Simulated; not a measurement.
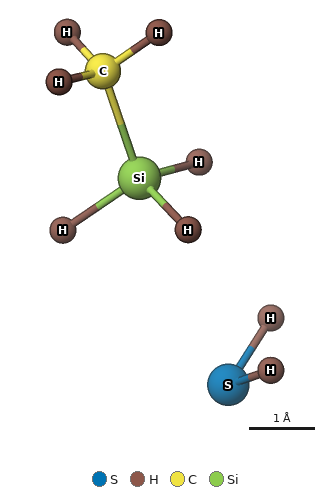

Fig. 1: The starting structure (ball-and-stick view, seen at an oblique angle). Bond lengths as drawn: C–H 1.11 Å, C–Si 1.89 Å, H–S 1.36 Å and H–Si 1.50 to 1.51 Å.

**Run report: CH$_{8}$SSi, geometry relaxation**

CH$_{8}$SSi, SMILES S.C[SiH3], computed with RKS PBE0-D4/def2-TZVP.

Figures and captions count atoms from 1; the log counts them from 0 in places.

## The input
```yaml
crystal:
  periodic: [false, false, false]
  atoms:
    - {symbol: S, position_ang: [-0.970166, -0.381911, -3.296764]}
    - {symbol: H, position_ang: [0.329450, -0.764410, -3.169256]}
    - {symbol: H, position_ang: [-0.644135, 0.918180, -3.061945]}
    - {symbol: C, position_ang: [0.446127, 0.142670, 2.134727]}
    - {symbol: Si, position_ang: [-0.103781, -0.078385, 0.336936]}
    - {symbol: H, position_ang: [1.439652, 0.631881, 2.189842]}
    - {symbol: H, position_ang: [0.517794, -0.837344, 2.648435]}
    - {symbol: H, position_ang: [-0.276378, 0.770351, 2.694686]}
    - {symbol: H, position_ang: [-0.185124, 1.264416, -0.341927]}
    - {symbol: H, position_ang: [-1.450765, -0.741923, 0.271851]}
    - {symbol: H, position_ang: [0.897426, -0.923624, -0.406486]}
basis:
  gaussian: {orbitals: def2-TZVP}
hamiltonian: {xc: pbe0, dispersion: d4}
relax: {f_tol: 0.005, max_steps: 200}
```

Launched with:
```bash
dft run in.yaml --threads 4 --pin off --events-out ev --progress --plain --max-ram 9574MiB
```

## Log
```
Functional definition: PBE0
  name "PBE0"
  cite "Adamo & Barone, J. Chem. Phys. 110, 6158 (1999) doi:10.1063/1.478522"
  cite "Perdew, Burke & Ernzerhof, Phys. Rev. Lett. 77, 3865 (1996) doi:10.1103/PhysRevLett.77.3865"
  parent pbe
  parameter a = 0.25
  parameter kappa = 0.804
  parameter beta = 0.06672455060314922
  exchange = (1 - a)*pbe_x(kappa = kappa, mu = beta*pi^2/3) + a*exact_x
  correlation = pbe_c(beta = beta)
1071 factors; their error is unknown
mean field evaluation 1: about -19867.7182 eV, gradient 4.7e1 eV
mean field evaluation 2: about -19865.9828 eV, gradient 5.0e1 eV
mean field evaluation 4: about -19872.7115 eV, gradient 1.2e0 eV
mean field evaluation 8: about -19872.7655 eV, gradient 2.3e-1 eV
mean field evaluation 16: about -19872.7656 eV, gradient 1.9e-5 eV
mean field -19872.76557428 eV, -730.3106646105 hartree, gradient 1.9e-5 eV, S^2 0.000000; 0 other end points of the search recorded, 0 dependent functions left out
the calculation of the forces begins
reference -19872.76560801 eV, -730.3106658502 hartree; 22, 22 occupied and 131, 131 virtual orbitals, 1071 factors
relax step   1: F+E_penalty+E_count = -19872.90637953 eV  Δ(F+E_penalty+E_count) = +0.000e0 eV  max|allowed force component| = 6.276e-1 eV/Å  Δτ_max = 0.0000 Å  (25 SCF iters, accepted)
these checks for a lower state are left out or cut short: starts, cluster_reference, orbital_swaps, neighbouring_geometries, increment
1071 factors; their error is unknown
mean field -19872.80446382 eV, -730.3120937747 hartree, gradient 2.3e-5 eV, S^2 0.000000; 0 other end points of the search recorded, 0 dependent functions left out
the calculation of the forces begins
reference -19872.80449788 eV, -730.3120950265 hartree; 22, 22 occupied and 131, 131 virtual orbitals, 1071 factors
relax step   2: F+E_penalty+E_count = -19872.94060541 eV  Δ(F+E_penalty+E_count) = -3.423e-2 eV  max|allowed force component| = 2.328e-1 eV/Å  Δτ_max = 0.1165 Å  (28 SCF iters, accepted)
these checks for a lower state are left out or cut short: starts, cluster_reference, orbital_swaps, neighbouring_geometries, increment
1071 factors; their error is unknown
mean field -19872.80632430 eV, -730.3121621463 hartree, gradient 2.3e-5 eV, S^2 0.000000; 0 other end points of the search recorded, 0 dependent functions left out
the calculation of the forces begins
reference -19872.80635814 eV, -730.3121633895 hartree; 22, 22 occupied and 131, 131 virtual orbitals, 1071 factors
relax step   3: F+E_penalty+E_count = -19872.94425561 eV  Δ(F+E_penalty+E_count) = -3.650e-3 eV  max|allowed force component| = 4.092e-2 eV/Å  Δτ_max = 0.0519 Å  (28 SCF iters, accepted)
these checks for a lower state are left out or cut short: starts, cluster_reference, orbital_swaps, neighbouring_geometries, increment
1071 factors; their error is unknown
mean field evaluation 32: about -19872.7560 eV, gradient 4.2e-4 eV
mean field -19872.80678914 eV, -730.3121792285 hartree, gradient 2.3e-5 eV, S^2 0.000000; 0 other end points of the search recorded, 0 dependent functions left out
the calculation of the forces begins
reference -19872.80682300 eV, -730.3121804729 hartree; 22, 22 occupied and 131, 131 virtual orbitals, 1071 factors
relax step   4: F+E_penalty+E_count = -19872.94434382 eV  Δ(F+E_penalty+E_count) = -8.822e-5 eV  max|allowed force component| = 6.980e-3 eV/Å  Δτ_max = 0.0125 Å  (29 SCF iters, accepted)
these checks for a lower state are left out or cut short: starts, cluster_reference, orbital_swaps, neighbouring_geometries, increment
1071 factors; their error is unknown
mean field -19872.80674036 eV, -730.3121774361 hartree, gradient 1.8e-5 eV, S^2 0.000000; 0 other end points of the search recorded, 0 dependent functions left out
the calculation of the forces begins
reference -19872.80677421 eV, -730.3121786801 hartree; 22, 22 occupied and 131, 131 virtual orbitals, 1071 factors
relax step   5: F+E_penalty+E_count = -19872.94434894 eV  Δ(F+E_penalty+E_count) = -5.115e-6 eV  max|allowed force component| = 2.463e-3 eV/Å  Δτ_max = 0.0036 Å  (21 SCF iters, accepted)
these checks for a lower state are left out or cut short: starts, cluster_reference, orbital_swaps, neighbouring_geometries, increment
1071 factors; their error is unknown
mean field -19872.80671511 eV, -730.3121765080 hartree, gradient 2.3e-5 eV, S^2 0.000000; 0 other end points of the search recorded, 0 dependent functions left out
the calculation of the forces begins
reference -19872.80674894 eV, -730.3121777515 hartree; 22, 22 occupied and 131, 131 virtual orbitals, 1071 factors
relax step   6: F+E_penalty+E_count = -19872.94435436 eV  Δ(F+E_penalty+E_count) = -5.420e-6 eV  max|allowed force component| = 3.021e-3 eV/Å  Δτ_max = 0.0081 Å  (29 SCF iters, accepted)
these checks for a lower state are left out or cut short: starts, cluster_reference, orbital_swaps, neighbouring_geometries, increment
1071 factors; their error is unknown
mean field -19872.80670796 eV, -730.3121762454 hartree, gradient 2.3e-5 eV, S^2 0.000000; 0 other end points of the search recorded, 0 dependent functions left out
the calculation of the forces begins
reference -19872.80674177 eV, -730.3121774880 hartree; 22, 22 occupied and 131, 131 virtual orbitals, 1071 factors
relax step   7: F+E_penalty+E_count = -19872.94435880 eV  Δ(F+E_penalty+E_count) = -4.440e-6 eV  max|allowed force component| = 5.691e-3 eV/Å  Δτ_max = 0.0115 Å  (28 SCF iters, accepted)
these checks for a lower state are left out or cut short: starts, cluster_reference, orbital_swaps, neighbouring_geometries, increment
1071 factors; their error is unknown
mean field evaluation 64: about -19872.8067 eV, gradient 2.3e-5 eV
mean field -19872.80671674 eV, -730.3121765680 hartree, gradient 2.3e-5 eV, S^2 0.000000; 0 other end points of the search recorded, 0 dependent functions left out
the calculation of the forces begins
reference -19872.80675054 eV, -730.3121778102 hartree; 22, 22 occupied and 131, 131 virtual orbitals, 1071 factors
relax step   8: F+E_penalty+E_count = -19872.94436075 eV  Δ(F+E_penalty+E_count) = -1.954e-6 eV  max|allowed force component| = 3.881e-3 eV/Å  Δτ_max = 0.0061 Å  (29 SCF iters, accepted)
```

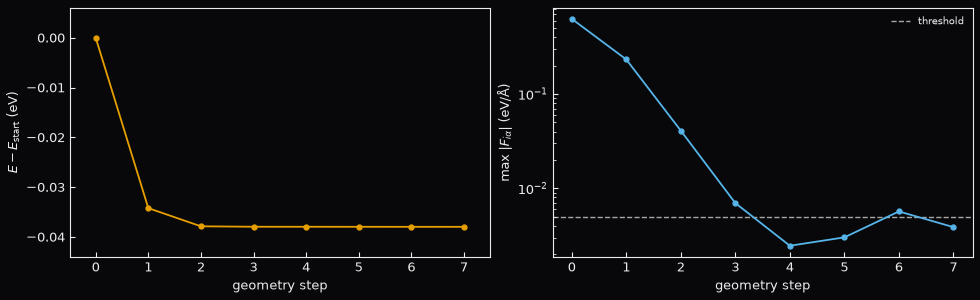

Fig. 2: Progress of the relaxation, step by step (the first geometry is step 0 here and step 1 in the log).

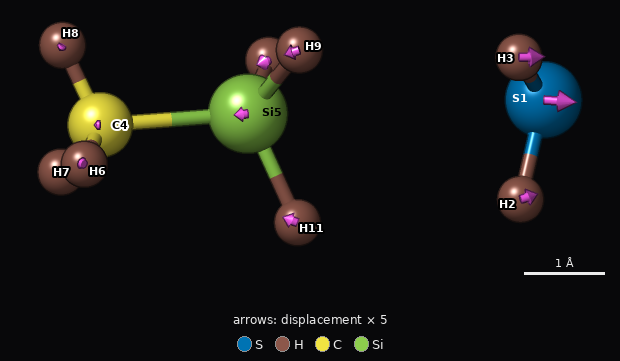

Fig. 3: The starting structure with the displacements as pink arrows, magnified 5 times (ball-and-stick view, seen at a tilt). The two geometries are laid on each other by the best rigid fit. After 7 geometry steps the energy has fallen by 0.038 eV. Largest force component: 0.63 eV/Å at the start, 0.0039 eV/Å at the end. The largest move after the best rigid fit is that of S1, 0.087 Å. By element the largest moves are S 0.087 Å, H 0.069 Å, Si 0.038 Å, C 0.018 Å. Distances before and after: C4–Si5 1.893 → 1.872 Å, S1–H2 1.361 → 1.341 Å, Si5–H11 1.506 → 1.489 Å, Si5–H10 1.503 → 1.486 Å. (Atoms are counted from 1 in the order of the input.)

```
1071 factors; their error is unknown
mean field -19872.80671674 eV, -730.3121765680 hartree, gradient 2.7e-5 eV, S^2 0.000000; 1 other end points of the search recorded, 0 dependent functions left out
the calculation of the forces begins
reference -19872.80675054 eV, -730.3121778102 hartree; 22, 22 occupied and 131, 131 virtual orbitals, 1071 factors
Total energy: -19872.94439456 eV, -730.3172361344 hartree
Atom 0 at    -0.967559    -0.375851    -3.383953 Å, force     0.003881     0.000166     0.000595 eV/Å
Atom 1 at     0.303959    -0.767384    -3.212007 Å, force    -0.003297     0.000699    -0.000425 eV/Å
Atom 2 at    -0.663394     0.905141    -3.127223 Å, force    -0.000454    -0.000874    -0.000164 eV/Å
Atom 3 at     0.446901     0.141159     2.152269 Å, force     0.001000     0.000372     0.003816 eV/Å
Atom 4 at    -0.091629    -0.073117     0.372438 Å, force    -0.001029    -0.000537    -0.002051 eV/Å
Atom 5 at     1.425211     0.623703     2.208792 Å, force     0.000181     0.000109    -0.001019 eV/Å
Atom 6 at     0.516560    -0.825750     2.655784 Å, force    -0.000229    -0.000277    -0.000882 eV/Å
Atom 7 at    -0.267333     0.757947     2.702474 Å, force    -0.000361     0.000078    -0.000852 eV/Å
Atom 8 at    -0.174173     1.251379    -0.302335 Å, force     0.000130     0.000197     0.000415 eV/Å
Atom 9 at    -1.422674    -0.728765     0.300289 Å, force    -0.000036    -0.000015     0.000309 eV/Å
Atom 10 at     0.894231    -0.908560    -0.366428 Å, force     0.000215     0.000081     0.000258 eV/Å
Dipole moment:     0.216888     0.115938     0.184632 e Å
```

## Trajectory as extended XYZ (Å, eV, eV/Å), 8 frames, from step=1 to step=8
```
11
Properties=species:S:1:pos:R:3:forces:R:3 step=1 energy=-19872.90638
S    -0.9702   -0.3819   -3.2968    0.6276   0.3563   0.1181
H     0.3295   -0.7644   -3.1693   -0.4772   0.0976  -0.0568
H    -0.6441    0.9182   -3.0619   -0.1579  -0.4564  -0.0931
C     0.4461    0.1427    2.1347    0.0513   0.0183   0.1926
Si   -0.1038   -0.0784    0.3369    0.0412   0.0224   0.0780
H     1.4397    0.6319    2.1898   -0.4767  -0.2347  -0.0378
H     0.5178   -0.8373    2.6484   -0.0359   0.4654  -0.2482
H    -0.2764    0.7704    2.6947    0.3416  -0.3007  -0.2732
H    -0.1851    1.2644   -0.3419    0.0144  -0.2864   0.1454
H    -1.4508   -0.7419    0.2719    0.2865   0.1409   0.0148
H     0.8974   -0.9236   -0.4065   -0.2149   0.1774   0.1601
11
Properties=species:S:1:pos:R:3:forces:R:3 step=2 energy=-19872.94060
S    -0.9765   -0.3794   -3.4130    0.2328   0.1307   0.0639
H     0.3067   -0.7697   -3.2709   -0.1849   0.0547  -0.0194
H    -0.6653    0.9095   -3.1659   -0.0460  -0.1848  -0.0346
C     0.4496    0.1425    2.1702   -0.0001  -0.0003   0.0139
Si   -0.0935   -0.0747    0.3834    0.0403   0.0180   0.0905
H     1.4323    0.6265    2.2241   -0.1336  -0.0657  -0.0082
H     0.5197   -0.8278    2.6769   -0.0096   0.1321  -0.0702
H    -0.2665    0.7631    2.7225    0.0975  -0.0845  -0.0761
H    -0.1753    1.2548   -0.2900   -0.0008  -0.0681   0.0218
H    -1.4279   -0.7320    0.3164    0.0578   0.0287  -0.0061
H     0.8970   -0.9129   -0.3536   -0.0535   0.0391   0.0246
11
Properties=species:S:1:pos:R:3:forces:R:3 step=3 energy=-19872.94426
S    -0.9695   -0.3780   -3.3616   -0.0048  -0.0023  -0.0037
H     0.3089   -0.7645   -3.2387    0.0042  -0.0028   0.0006
H    -0.6579    0.9067   -3.1352   -0.0004   0.0047   0.0006
C     0.4467    0.1417    2.1547   -0.0082  -0.0026  -0.0409
Si   -0.0928   -0.0740    0.3740   -0.0024  -0.0019   0.0180
H     1.4247    0.6236    2.2092    0.0205   0.0101   0.0032
H     0.5163   -0.8243    2.6586    0.0011  -0.0203   0.0089
H    -0.2665    0.7591    2.7042   -0.0151   0.0126   0.0099
H    -0.1771    1.2487   -0.3022    0.0030   0.0159   0.0000
H    -1.4233   -0.7293    0.3028   -0.0122  -0.0061   0.0042
H     0.8908   -0.9099   -0.3656    0.0143  -0.0072  -0.0008
11
Properties=species:S:1:pos:R:3:forces:R:3 step=4 energy=-19872.94434
S    -0.9701   -0.3776   -3.3740    0.0003  -0.0002   0.0000
H     0.3070   -0.7654   -3.2411    0.0000  -0.0007   0.0005
H    -0.6600    0.9063   -3.1402   -0.0005   0.0008   0.0003
C     0.4470    0.1417    2.1560   -0.0021  -0.0010  -0.0070
Si   -0.0927   -0.0741    0.3762    0.0022   0.0013   0.0063
H     1.4255    0.6239    2.2109    0.0006   0.0003   0.0011
H     0.5166   -0.8249    2.6599    0.0005  -0.0008   0.0022
H    -0.2668    0.7593    2.7056   -0.0003   0.0007   0.0021
H    -0.1756    1.2505   -0.2981   -0.0006   0.0003  -0.0021
H    -1.4239   -0.7297    0.3064    0.0000   0.0000  -0.0015
H     0.8932   -0.9100   -0.3616   -0.0002  -0.0007  -0.0021
11
Properties=species:S:1:pos:R:3:forces:R:3 step=5 energy=-19872.94435
S    -0.9700   -0.3775   -3.3735    0.0000  -0.0001  -0.0004
H     0.3068   -0.7657   -3.2375   -0.0002   0.0001   0.0005
H    -0.6603    0.9063   -3.1386    0.0000  -0.0001   0.0002
C     0.4469    0.1416    2.1553   -0.0005  -0.0003  -0.0025
Si   -0.0924   -0.0739    0.3756    0.0001   0.0002   0.0022
H     1.4254    0.6239    2.2107   -0.0002  -0.0001   0.0007
H     0.5164   -0.8251    2.6594    0.0001   0.0004   0.0003
H    -0.2670    0.7591    2.7052    0.0004  -0.0002   0.0003
H    -0.1754    1.2506   -0.2991    0.0001  -0.0002  -0.0003
H    -1.4236   -0.7295    0.3053    0.0003   0.0001  -0.0007
H     0.8933   -0.9098   -0.3626   -0.0001   0.0001  -0.0004
11
Properties=species:S:1:pos:R:3:forces:R:3 step=6 energy=-19872.94435
S    -0.9694   -0.3771   -3.3759    0.0002  -0.0004  -0.0005
H     0.3059   -0.7662   -3.2295   -0.0005   0.0002   0.0003
H    -0.6613    0.9060   -3.1353    0.0001   0.0001   0.0002
C     0.4468    0.1414    2.1543    0.0011   0.0004   0.0030
Si   -0.0920   -0.0736    0.3745   -0.0017  -0.0006  -0.0021
H     1.4252    0.6238    2.2104   -0.0004  -0.0002  -0.0004
H     0.5164   -0.8253    2.6583   -0.0002   0.0006  -0.0010
H    -0.2672    0.7586    2.7043    0.0003  -0.0004  -0.0010
H    -0.1749    1.2509   -0.3004    0.0005  -0.0003   0.0008
H    -1.4231   -0.7292    0.3034    0.0005   0.0002   0.0000
H     0.8937   -0.9094   -0.3640    0.0001   0.0005   0.0007
11
Properties=species:S:1:pos:R:3:forces:R:3 step=7 energy=-19872.94436
S    -0.9684   -0.3764   -3.3807    0.0034  -0.0002   0.0003
H     0.3046   -0.7669   -3.2181   -0.0030   0.0007  -0.0003
H    -0.6627    0.9055   -3.1303   -0.0003  -0.0005   0.0000
C     0.4468    0.1412    2.1529    0.0017   0.0006   0.0057
Si   -0.0916   -0.0732    0.3731   -0.0020  -0.0009  -0.0036
H     1.4252    0.6237    2.2095   -0.0002  -0.0001  -0.0012
H     0.5164   -0.8256    2.6567   -0.0003   0.0001  -0.0015
H    -0.2674    0.7581    2.7031   -0.0001  -0.0002  -0.0014
H    -0.1743    1.2512   -0.3018    0.0004  -0.0001   0.0009
H    -1.4227   -0.7289    0.3012    0.0004   0.0002   0.0004
H     0.8942   -0.9088   -0.3656    0.0002   0.0004   0.0007
11
Properties=species:S:1:pos:R:3:forces:R:3 step=8 energy=-19872.94436
S    -0.9676   -0.3759   -3.3840    0.0039   0.0002   0.0006
H     0.3040   -0.7674   -3.2120   -0.0033   0.0007  -0.0004
H    -0.6634    0.9051   -3.1272   -0.0005  -0.0009  -0.0002
C     0.4469    0.1412    2.1523    0.0010   0.0004   0.0038
Si   -0.0916   -0.0731    0.3724   -0.0010  -0.0005  -0.0021
H     1.4252    0.6237    2.2088    0.0002   0.0001  -0.0010
H     0.5166   -0.8257    2.6558   -0.0002  -0.0003  -0.0009
H    -0.2673    0.7579    2.7025   -0.0004   0.0001  -0.0009
H    -0.1742    1.2514   -0.3023    0.0001   0.0002   0.0004
H    -1.4227   -0.7288    0.3003    0.0000   0.0000   0.0003
H     0.8942   -0.9086   -0.3664    0.0002   0.0001   0.0003
```

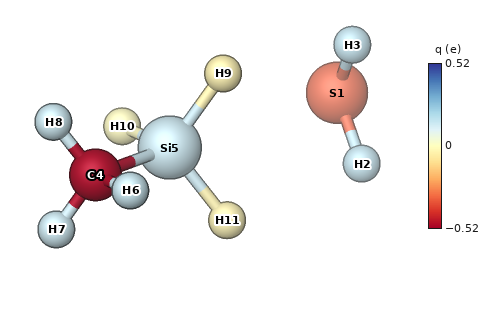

Fig. 4: Mulliken charges, as the colour of each atom (ball-and-stick view, seen at a tilt; atoms are numbered from 1 in the order of the input; Mulliken charges depend strongly on the basis). By element: S −0.34, H −0.04 to +0.18, C −0.50 and Si +0.15 e.

## Results in brief

- outcome: converged
- total energy: −19872.9444 eV
- mean-field energy: −19872.8068 eV
- dispersion energy: −0.1376 eV
- SCF solution under orbital rotations: stable
- largest force (length of the vector) at the end: 0.004 eV/Å
- dipole moment: 1.48 D
- hardware: 4 threads of INTEL XEON PLATINUM @ 2.10GHz, 23 GiB of memory available, shared host
- wall time: 9 s (CPU time 31 s)
- peak memory: 0.33 GiB

Hardware: 4 threads of Intel Xeon Platinum 8581C. The machine was shared, and the program was a development build.
